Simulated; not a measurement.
# CdAu: energies, forces and stress near the listed structure

How do energy, forces, pressure and gap of CdAu change under further strains and shifts, swapped elements, distortions that keep the symmetry? Each case is one self-consistent run.

The COD cell was measured well above room temperature, so it is larger than a cold one.

Method: DFT PBEsol, scalar-relativistic, plane waves, PAW.

1 further run of the same task is left out (set aside as unsound or not needed).

### Step 1. The system as given

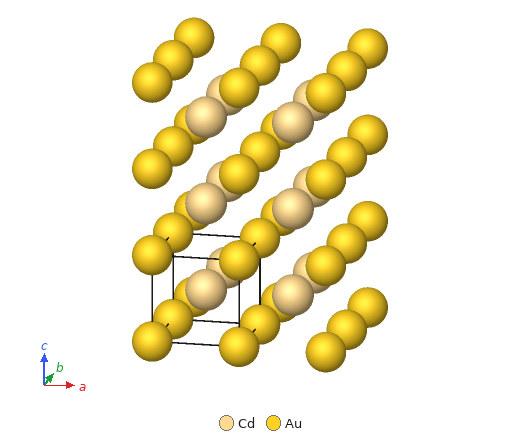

Start, viewed slightly off an axis; cadmium orange, gold amber. 2×2×3 cells are drawn. Atoms on the faces are drawn again on the opposite ones.

Structure file:

```
Cd Au
1.0
     3.34000    0.00000    0.00000
     0.00000    3.34000    0.00000
     0.00000    0.00000    3.34000
Cd Au
1 1
Direct
  0.50000 0.50000 0.50000
  0.00000 0.00000 0.00000
```

The structure comes from the Crystallography Open Database.

### Step 2. One element swapped, cell strained: Cd → Mg, first probe

Against the listed cell: Mg takes all sites of Cd, and lengths are scaled by 0.994 as a first guess of the size; strain xx, yy, zz, yz, xz, xy = -2.2, -2.2, -2.2, +0.0, +0.0, +0.0 %.

input.yaml

```yaml
crystal:
  lattice:
    - [3.2461514633, 0.0, 0.0]
    - [0.0, 3.2461514633, 0.0]
    - [0.0, 0.0, 3.2461514633]
  atoms:
    - { symbol: Mg, position: [0.5, 0.5, 0.5] }
    - { symbol: Au, position: [0.0, 0.0, 0.0] }
basis:
  ecutwfc: 420
kpoints:
  mp_grid: { grid: [6, 6, 6] }
hamiltonian:
  xc: pbesol
scf:
  occupations: { method: gaussian, width: 0.1 }
output:
  forces: true
  stress: true
  eigenvalues: true
```

Launch:

```
> dft run input.yaml --threads 1 --pin off --max-ram 1331MiB --backend cpu --events-out ev --progress --plain --runs-dir out
```

The program printed, shortened:

```text
Warning: RAYON_NUM_THREADS=1 ignored (pool sized by the plan → 1); use --threads N
[...]
Pseudopotentials: kind: paw
Pseudopotential: Mg, paw, valence charge 10, recommended cutoff 420 eV (normal), Mg.paw
Pseudopotential: Au, paw, valence charge 19, recommended cutoff 420 eV (normal), Au.paw
Functional definition: PBEsol
[...]
Crystal: 2 atoms, lattice volume = 34.206 Å³
Basis set: ecut = 420 eV, 691 PW (Γ), exchange–correlation on 48×48×48 points (8 copies of the dense FFT grid, shifted against one another)
Bands: 19, of which v1, the nominal top of the filled ones, is band 15 counted from 1 (14 counted from 0)
Symmetry: 48 space group operations
Space group: Pm-3m (ITA 221), of the structure as read, at distance tolerance 3.2e-5 Å
k-points: 20 of 216
[...]
SCF iter   1: F=—  HF=-14920.304278 eV  |F-HF|=—  |Δ(HF+E_count)|=         —  Δρ=3.87e-3  dr2=3.24e-3  ethr=1.77e-3  ⟨swp⟩=4.8  Hψ=1589  notcnv=0
[...]
SCF iter   6: F=-14920.303618 eV  HF=-14920.303618 eV  |F-HF|=1.40e-10  |Δ(HF+E_count)|=  1.26e-10  Δρ=1.43e-6  dr2=2.75e-10  ethr=8.21e-11  ⟨swp⟩=3.4  Hψ=1338  notcnv=0
[...]
SCF converged after 6 iterations
Free energy (F): -14920.303618 eV
[...]
E sigma→0 (E₀):  -14920.301905 eV
Entropy (-TS):   -0.003425 eV (-1.712 meV/atom)
Fermi energy:    14.481285 eV
[...]
--- Forces (eV/Å), atoms counted from 1 ---
  atom   1  Mg     0.00000000     0.00000000    -0.00000000
  atom   2  Au     0.00000000     0.00000000     0.00000000
[...]
--- Stress (GPa, compression-positive) ---
        1.477002       0.000000      -0.000000
        0.000000       1.477002      -0.000000
       -0.000000      -0.000000       1.477002
  P = ⅓ Tr σ = 1.4770 GPa (14.770 kbar)
--- Band table (eV; the first three rows and the last of 20) ---
  k-point 0: bands = ["-91.7394", "-60.8655", "-43.1041", "-43.1041", "-43.1041", "-27.8039", "-27.8039", "-27.8039", "5.2002", "8.5722", "8.5722", "10.3973", "10.3973", "10.3973", "19.8855", "19.8855", "19.8855", "23.4243", "23.4243"]
[...]
```

Wall time 2.3 s (1 thread of an x86-64 CPU, shared host); peak memory 0.3 GiB.

### Step 3. One element swapped, cell strained: Cd → Mg

Edit input.yaml of step 2 so:

```diff
@@ -11,3 +11,3 @@
 kpoints:
-  mp_grid: { grid: [6, 6, 6] }
+  mp_grid: { grid: [14, 14, 14] }
 hamiltonian:
```

Launch:

```
> dft run input.yaml --threads 1 --pin off --max-ram 1331MiB --backend cpu --events-out ev --progress --plain --runs-dir out
```

The program printed, shortened:

```text
Warning: RAYON_NUM_THREADS=1 ignored (pool sized by the plan → 1); use --threads N
[...]
[... 4 set-up lines as earlier in the session ...]
[...]
Crystal: 2 atoms, lattice volume = 34.206 Å³
Basis set: ecut = 420 eV, 691 PW (Γ), exchange–correlation on 48×48×48 points (8 copies of the dense FFT grid, shifted against one another)
Bands: 19, of which v1, the nominal top of the filled ones, is band 15 counted from 1 (14 counted from 0)
[... 2 set-up lines as earlier in the session ...]
k-points: 120 of 2744
[...]
SCF iter   1: F=—  HF=-14920.347418 eV  |F-HF|=—  |Δ(HF+E_count)|=         —  Δρ=3.72e-3  dr2=3.30e-3  ethr=1.77e-3  ⟨swp⟩=4.9  Hψ=9546  notcnv=0
[...]
SCF iter   6: F=-14920.346746 eV  HF=-14920.346746 eV  |F-HF|=5.90e-8  |Δ(HF+E_count)|=   8.09e-7  Δρ=1.30e-5  dr2=7.12e-8  ethr=3.45e-10  ⟨swp⟩=4.8  Hψ=9918  notcnv=0
[...]
SCF converged after 6 iterations
Free energy (F): -14920.346746 eV
[...]
E sigma→0 (E₀):  -14920.345084 eV
Entropy (-TS):   -0.003323 eV (-1.661 meV/atom)
Fermi energy:    14.458491 eV
[...]
--- Forces (eV/Å), atoms counted from 1 ---
  atom   1  Mg    -0.00000000    -0.00000000    -0.00000000
  atom   2  Au    -0.00000000    -0.00000000     0.00000000
[...]
--- Stress (GPa, compression-positive) ---
        1.078492       0.000000       0.000000
        0.000000       1.078492       0.000000
        0.000000       0.000000       1.078492
  P = ⅓ Tr σ = 1.0785 GPa (10.785 kbar)
--- Band table (eV; the first three rows and the last of 120) ---
  k-point 0: bands = ["-91.7402", "-60.8671", "-43.1055", "-43.1055", "-43.1055", "-27.8053", "-27.8053", "-27.8053", "5.1997", "8.5705", "8.5705", "10.3956", "10.3956", "10.3956", "19.8854", "19.8854", "19.8854", "23.4237", "23.4237"]
[...]
```

It took 7.3 s on 1 thread of an x86-64 CPU, shared host; peak memory 0.37 GiB.

### Step 4. Substitution of an element, cell strained: Cd → Zn, first probe

The change: Zn takes all sites of Cd, and lengths are scaled by 0.953 as a first guess of the size; strain xx, yy, zz, yz, xz, xy = +4.6, +4.6, +4.6, +0.0, +0.0, +0.0 %.

input.yaml

```yaml
crystal:
  lattice:
    - [3.3287807014, 0.0, 0.0]
    - [0.0, 3.3287807014, 0.0]
    - [0.0, 0.0, 3.3287807014]
  atoms:
    - { symbol: Zn, position: [0.5, 0.5, 0.5] }
    - { symbol: Au, position: [0.0, 0.0, 0.0] }
basis:
  ecutwfc: 420
kpoints:
  mp_grid: { grid: [6, 6, 6] }
hamiltonian:
  xc: pbesol
scf:
  occupations: { method: gaussian, width: 0.1 }
output:
  forces: true
  stress: true
  eigenvalues: true
```

Launch:

```
> dft run input.yaml --threads 1 --pin off --max-ram 1331MiB --backend cpu --events-out ev --progress --plain --runs-dir out
```

The program printed, shortened:

```text
[...]
SCF converged after 6 iterations
Free energy (F): -16288.036517 eV
[...]
E sigma→0 (E₀):  -16288.032121 eV
Entropy (-TS):   -0.008792 eV (-4.396 meV/atom)
Fermi energy:    13.386230 eV
[...]
--- Forces (eV/Å), atoms counted from 1 ---
  atom   1  Zn     0.00000000    -0.00000000     0.00000000
  atom   2  Au     0.00000000    -0.00000000    -0.00000000
[...]
--- Stress (GPa, compression-positive) ---
      -15.826196       0.000000       0.000000
        0.000000     -15.826196       0.000000
        0.000000       0.000000     -15.826196
  P = ⅓ Tr σ = -15.8262 GPa (-158.262 kbar)
--- Band table (eV; the first three rows and the last of 20) ---
  k-point 0: bands = ["-92.2752", "-43.6431", "-43.6431", "-43.6431", "4.2461", "5.9999", "5.9999", "6.3908", "6.3908", "6.3908", "8.6547", "8.6547", "10.0016", "10.0016", "10.0016", "18.1439", "18.1439", "18.1439", "20.3075", "24.3962"]
[...]
```

Wall time 2.6 s (1 thread of an x86-64 CPU, shared host); peak memory 0.32 GiB.

### Step 5. One element swapped, cell strained: Cd → Zn

Edit input.yaml of step 4 so:

```diff
@@ -11,3 +11,3 @@
 kpoints:
-  mp_grid: { grid: [6, 6, 6] }
+  mp_grid: { grid: [12, 12, 12] }
 hamiltonian:
```

Launch:

```
> dft run input.yaml --threads 1 --pin off --max-ram 1331MiB --backend cpu --events-out ev --progress --plain --runs-dir out
```

The program printed, shortened:

```text
Warning: RAYON_NUM_THREADS=1 ignored (pool sized by the plan → 1); use --threads N
[...]
[... 1 set-up line as earlier in the session ...]
Pseudopotential: Zn, paw, valence charge 12, recommended cutoff 420 eV (normal), Zn.paw
[... 2 set-up lines as earlier in the session ...]
[...]
Crystal: 2 atoms, lattice volume = 36.885 Å³
Basis set: ecut = 420 eV, 739 PW (Γ), exchange–correlation on 48×48×48 points (8 copies of the dense FFT grid, shifted against one another)
Bands: 20, of which v1, the nominal top of the filled ones, is band 16 counted from 1 (15 counted from 0)
[... 1 set-up line as earlier in the session ...]
Space group: Pm-3m (ITA 221), of the structure as read, at distance tolerance 3.3e-5 Å
k-points: 84 of 1728
[...]
SCF iter   1: F=—  HF=-16288.076888 eV  |F-HF|=—  |Δ(HF+E_count)|=         —  Δρ=4.47e-3  dr2=5.83e-3  ethr=1.77e-3  ⟨swp⟩=5.2  Hψ=7019  notcnv=0
[...]
SCF iter   7: F=-16288.075969 eV  HF=-16288.075969 eV  |F-HF|=4.73e-10  |Δ(HF+E_count)|=   1.06e-8  Δρ=2.13e-6  dr2=8.45e-10  ethr=3.23e-10  ⟨swp⟩=5.2  Hψ=6296  notcnv=0
[...]
SCF converged after 7 iterations
Free energy (F): -16288.075969 eV
[...]
E sigma→0 (E₀):  -16288.074406 eV
Entropy (-TS):   -0.003126 eV (-1.563 meV/atom)
Fermi energy:    13.440541 eV
[...]
--- Forces (eV/Å), atoms counted from 1 ---
  atom   1  Zn     0.00000000    -0.00000000    -0.00000000
  atom   2  Au    -0.00000000     0.00000000     0.00000000
[...]
--- Stress (GPa, compression-positive) ---
      -15.812443       0.000000       0.000000
       -0.000000     -15.812443      -0.000000
        0.000000       0.000000     -15.812443
  P = ⅓ Tr σ = -15.8124 GPa (-158.124 kbar)
--- Band table (eV; the first three rows and the last of 84) ---
  k-point 0: bands = ["-92.2475", "-43.6174", "-43.6174", "-43.6174", "4.2466", "5.9958", "5.9958", "6.3853", "6.3853", "6.3853", "8.6689", "8.6689", "10.0190", "10.0190", "10.0190", "18.1435", "18.1435", "18.1435", "20.3094", "24.3979"]
[...]
```

Wall time 5.9 s (1 thread of an x86-64 CPU, shared host); peak memory 0.37 GiB.

### Step 6. A distortion that keeps the symmetry

Against the listed cell: strain xx, yy, zz, yz, xz, xy = +4.2, +4.2, +4.2, +0.0, +0.0, +0.0 %.

input.yaml

```yaml
crystal:
  lattice:
    - [3.4810148, 0.0, 0.0]
    - [0.0, 3.4810148, 0.0]
    - [0.0, 0.0, 3.4810148]
  atoms:
    - { symbol: Cd, position: [0.5, 0.5, 0.5] }
    - { symbol: Au, position: [0.0, 0.0, 0.0] }
basis:
  ecutwfc: 420
kpoints:
  mp_grid: { grid: [12, 12, 12] }
hamiltonian:
  xc: pbesol
scf:
  occupations: { method: gaussian, width: 0.1 }
output:
  forces: true
  stress: true
  eigenvalues: true
```

Launch:

```
> dft run input.yaml --threads 1 --pin off --max-ram 1331MiB --backend cpu --events-out ev --progress --plain --runs-dir out
```

The program printed, shortened:

```text
Warning: RAYON_NUM_THREADS=1 ignored (pool sized by the plan → 1); use --threads N
[...]
[... 1 set-up line as earlier in the session ...]
Pseudopotential: Cd, paw, valence charge 20, recommended cutoff 420 eV (normal), Cd.paw
[... 2 set-up lines as earlier in the session ...]
[...]
Crystal: 2 atoms, lattice volume = 42.181 Å³
Basis set: ecut = 420 eV, 799 PW (Γ), exchange–correlation on 48×48×48 points (8 copies of the dense FFT grid, shifted against one another)
Bands: 24, of which v1, the nominal top of the filled ones, is band 20 counted from 1 (19 counted from 0)
[... 1 set-up line as earlier in the session ...]
Space group: Pm-3m (ITA 221), of the structure as read, at distance tolerance 3.5e-5 Å
k-points: 84 of 1728
[...]
SCF iter   1: F=—  HF=-21191.301580 eV  |F-HF|=—  |Δ(HF+E_count)|=         —  Δρ=5.42e-3  dr2=1.13e-2  ethr=1.77e-3  ⟨swp⟩=5.7  Hψ=7899  notcnv=0
[...]
SCF iter   6: F=-21191.298834 eV  HF=-21191.298834 eV  |F-HF|=1.67e-8  |Δ(HF+E_count)|=   3.70e-8  Δρ=9.35e-6  dr2=2.92e-8  ethr=2.56e-10  ⟨swp⟩=5.4  Hψ=7005  notcnv=0
[...]
SCF converged after 6 iterations
Free energy (F): -21191.298834 eV
[...]
E sigma→0 (E₀):  -21191.297399 eV
Entropy (-TS):   -0.002870 eV (-1.435 meV/atom)
Fermi energy:    15.172228 eV
[...]
--- Forces (eV/Å), atoms counted from 1 ---
  atom   1  Cd     0.00000000     0.00000000     0.00000000
  atom   2  Au    -0.00000000    -0.00000000     0.00000000
[...]
--- Stress (GPa, compression-positive) ---
      -11.112968       0.000000       0.000000
       -0.000000     -11.112968       0.000000
        0.000000       0.000000     -11.112968
  P = ⅓ Tr σ = -11.1130 GPa (-111.130 kbar)
--- Band table (eV; the first three rows and the last of 84) ---
  k-point 0: bands = ["-90.3284", "-87.3210", "-48.4051", "-48.4051", "-48.4051", "-41.7100", "-41.7100", "-41.7100", "6.2461", "6.2461", "6.5668", "6.7616", "6.7616", "6.7616", "10.7339", "10.7339", "11.7936", "11.7936", "11.7936", "19.7417", "19.7417", "19.7417", "21.8453", "26.0050"]
[...]
```

It took 5.9 s on 1 thread of an x86-64 CPU, shared host; peak memory 0.38 GiB.

### Step 7. Variant: dr2_threshold 1.0e-06

Edit input.yaml of step 6 so:

```diff
@@ -16,5 +16,6 @@
   occupations: { method: gaussian, width: 0.1 }
+  convergence: { dr2_threshold: 1.0e-06 }
 output:
   forces: true
+  eigenvalues: true
   stress: true
-  eigenvalues: true
```

Launch:

```
> dft run input.yaml --threads 1 --pin off --max-ram 1331MiB --backend cpu --events-out ev --progress --plain --runs-dir out
```

The program printed, shortened:

```text
Warning: scf.convergence.dr2_threshold = 1e-6 eV is looser than this run's default, which is 1e-7 eV or tighter. The error in the forces grows as the threshold's square root, so leave the key out unless less accurate forces are enough
Warning: output.stress: scf.convergence.dr2_threshold = 1e-6 eV is looser than the 2e-10 eV advised for a printed stress (1e-10 eV for each atom of the cell: 2). What an SCF threshold leaves in a stress goes as its square root, and in the free energy as the threshold itself, and one [...]
Warning: RAYON_NUM_THREADS=1 ignored (pool sized by the plan → 1); use --threads N
[...]
[... 4 set-up lines as earlier in the session ...]
[...]
Crystal: 2 atoms, lattice volume = 42.181 Å³
Basis set: ecut = 420 eV, 799 PW (Γ), exchange–correlation on 48×48×48 points (8 copies of the dense FFT grid, shifted against one another)
Bands: 24, of which v1, the nominal top of the filled ones, is band 20 counted from 1 (19 counted from 0)
[... 2 set-up lines as earlier in the session ...]
k-points: 84 of 1728
[...]
SCF iter   1: F=—  HF=-21191.301580 eV  |F-HF|=—  |Δ(HF+E_count)|=         —  Δρ=5.42e-3  dr2=1.13e-2  ethr=1.77e-3  ⟨swp⟩=5.7  Hψ=7899  notcnv=0
[...]
SCF iter   6: F=-21191.298834 eV  HF=-21191.298834 eV  |F-HF|=1.67e-8  |Δ(HF+E_count)|=   3.70e-8  Δρ=9.35e-6  dr2=2.91e-8  ethr=7.69e-10  ⟨swp⟩=3.4  Hψ=6915  notcnv=0
[...]
SCF converged after 6 iterations
Free energy (F): -21191.298834 eV
[...]
E sigma→0 (E₀):  -21191.297399 eV
Entropy (-TS):   -0.002870 eV (-1.435 meV/atom)
Fermi energy:    15.172228 eV
[...]
--- Forces (eV/Å), atoms counted from 1 ---
  atom   1  Cd     0.00000000    -0.00000000     0.00000000
  atom   2  Au    -0.00000000     0.00000000    -0.00000000
[...]
--- Stress (GPa, compression-positive) ---
      -11.112999       0.000000      -0.000000
       -0.000000     -11.112999       0.000000
        0.000000       0.000000     -11.112999
  P = ⅓ Tr σ = -11.1130 GPa (-111.130 kbar)
--- Band table (eV; the first three rows and the last of 84) ---
  k-point 0: bands = ["-90.3284", "-87.3210", "-48.4051", "-48.4051", "-48.4051", "-41.7100", "-41.7100", "-41.7100", "6.2461", "6.2461", "6.5668", "6.7616", "6.7616", "6.7616", "10.7339", "10.7339", "11.7936", "11.7936", "11.7936", "19.7417", "19.7417", "19.7417", "21.8453", "26.0050"]
[...]
```

It took 5.9 s on 1 thread of an x86-64 CPU, shared host; peak memory 0.38 GiB.

| run | ending | energy change | pressure (GPa) | gap (eV) | force (eV/Å) | cycles | time |
| --- | --- | --- | --- | --- | --- | --- | --- |
| step 6 | converged | 0 | -11.1 | 0.00 | 0.00 | 6 | 5.9 s |
| variant | converged | 0.0 meV/atom | -11.1 | 0.00 | 0.00 | 6 | 5.9 s |

Energy and cycle count are those of the reference, so the change (convergence setting) left the result and the number of cycles as they were.

### Step 8. A change within a subgroup

The change: strain xx, yy, zz, yz, xz, xy = +4.3, +4.3, +4.3, +4.0, +4.0, +4.0 %; atoms moved by 0.15 Å root mean square, at most 0.15 Å.

input.yaml

```yaml
crystal:
  lattice:
    - [3.4843214, 0.1336, 0.1336]
    - [0.1336, 3.4843214, 0.1336]
    - [0.1336, 0.1336, 3.4843214]
  atoms:
    - { symbol: Cd, position: [0.4740710957, 0.4740710957, 0.4740710957] }
    - { symbol: Au, position: [0.0259289043, 0.0259289043, 0.0259289043] }
basis:
  ecutwfc: 420
kpoints:
  mp_grid: { grid: [12, 12, 12] }
hamiltonian:
  xc: pbesol
scf:
  occupations: { method: gaussian, width: 0.1 }
output:
  forces: true
  stress: true
  eigenvalues: true
  populations: true
```

Launch:

```
> dft run input.yaml --threads 1 --pin off --max-ram 1331MiB --backend cpu --events-out ev --progress --plain --runs-dir out
```

The program printed, shortened:

```text
Warning: RAYON_NUM_THREADS=1 ignored (pool sized by the plan → 1); use --threads N
[...]
[... 4 set-up lines as earlier in the session ...]
[...]
Crystal: 2 atoms, lattice volume = 42.120 Å³
Basis set: ecut = 420 eV, 823 PW (Γ), exchange–correlation on 48×48×48 points (8 copies of the dense FFT grid, shifted against one another)
Bands: 24, of which v1, the nominal top of the filled ones, is band 20 counted from 1 (19 counted from 0)
Symmetry: 6 space group operations
Space group: R3m (ITA 160), of the structure as read, at distance tolerance 3.5e-5 Å
k-points: 189 of 1728 (time reversal used)
[...]
SCF iter   1: F=—  HF=-21191.245632 eV  |F-HF|=—  |Δ(HF+E_count)|=         —  Δρ=5.81e-3  dr2=1.29e-2  ethr=1.77e-3  ⟨swp⟩=5.7  Hψ=17664  notcnv=0
[...]
SCF iter   6: F=-21191.242450 eV  HF=-21191.242450 eV  |F-HF|=1.37e-8  |Δ(HF+E_count)|=   1.87e-8  Δρ=7.59e-6  dr2=3.26e-8  ethr=2.56e-10  ⟨swp⟩=5.4  Hψ=16174  notcnv=0
[...]
SCF converged after 6 iterations
Free energy (F): -21191.242450 eV
[...]
E sigma→0 (E₀):  -21191.241345 eV
Entropy (-TS):   -0.002209 eV (-1.104 meV/atom)
Fermi energy:    15.110300 eV
[...]
--- Forces (eV/Å), atoms counted from 1 ---
  atom   1  Cd     0.15147124     0.15147124     0.15147124
  atom   2  Au    -0.15141598    -0.15141598    -0.15141598
[...]
--- Stress (GPa, compression-positive) ---
       -8.219889      -0.573454      -0.573454
       -0.573454      -8.219889      -0.573454
       -0.573454      -0.573454      -8.219889
  P = ⅓ Tr σ = -8.2199 GPa (-82.199 kbar)
--- Band table (eV; the first three rows and the last of 189) ---
[... band rows left out ...]
[...]
--- Löwdin populations: 2 sites ---
  site symbol       q [e]
     0     Cd     19.2160
     1     Au     19.2291
  spilling = 0.014228 (of n_electrons = 39.000000)
```

Run time: 26 s. Hardware: 1 thread of an x86-64 CPU, shared host; peak memory 0.47 GiB.

By site:

```csv
atom,Löwdin electrons
Cd1,19.22
Au2,19.23
```

The Löwdin counts miss 0.55 of the 39 electrons, which the atomic orbitals do not span, so they are no charges.

### Step 9. A run with other settings

Edit input.yaml of step 8 so:

```diff
@@ -16,6 +16,6 @@
   occupations: { method: gaussian, width: 0.1 }
+  max_iter: [1, 2]
 output:
   forces: true
+  eigenvalues: true
   stress: true
-  eigenvalues: true
-  populations: true
```

Launch:

```
> dft run input.yaml --threads 1 --pin off --max-ram 1331MiB --backend cpu --events-out ev --progress --plain --runs-dir out
```

The program printed:

```text
Error: YAML parse error: error: line 17 column 13: expected string scalar
  --> <input>:17:13
   |
15 | scf:
16 |   occupations: { method: gaussian, width: 0.1 }
17 |   max_iter: [1, 2]
   |             ^ expected string scalar
18 | output:
19 |   forces: true
   |
```

Run time: 0.03 s. Hardware: 1 thread, shared host; peak memory 0.05 GiB.

### Step 10. Why it ended so

Nothing was computed: the input was turned down at the start. Its message: «line 17 column 13: expected string scalar»

The suspect setting: scf.max_iter is [1, 2]. The key wants another kind of value (number, word, list or true/false) than the one typed.

The cure: delete scf.max_iter (the default then holds).

### Step 11. All points side by side

```
step                                         case  energy (meV/atom)  pressure (GPa)  largest force (eV/Å)  gap on the mesh (eV)
   3  one element swapped, cell strained: Cd → Mg                n/a             1.1                  0.00                  0.00
   5  one element swapped, cell strained: Cd → Zn                n/a           -15.8                  0.00                  0.00
   6         a distortion that keeps the symmetry               +0.0           -11.1                  0.00                  0.00
   8                   a change within a subgroup              +28.0            -8.2                  0.26                  0.00
```

Energies are counted from step 6, with the smearing taken to zero. Other atoms or functionals have another zero of energy (n/a). A gap of 0.00 means none on the mesh at this level.

What this shows: Among the distorted cells of the listed formula and level the largest force, 0.26 eV/Å, comes in step 8, shared by 2 atoms. The distorted cells of the listed formula and level show no gap on the mesh. Spin-orbit coupling is left out for Au.
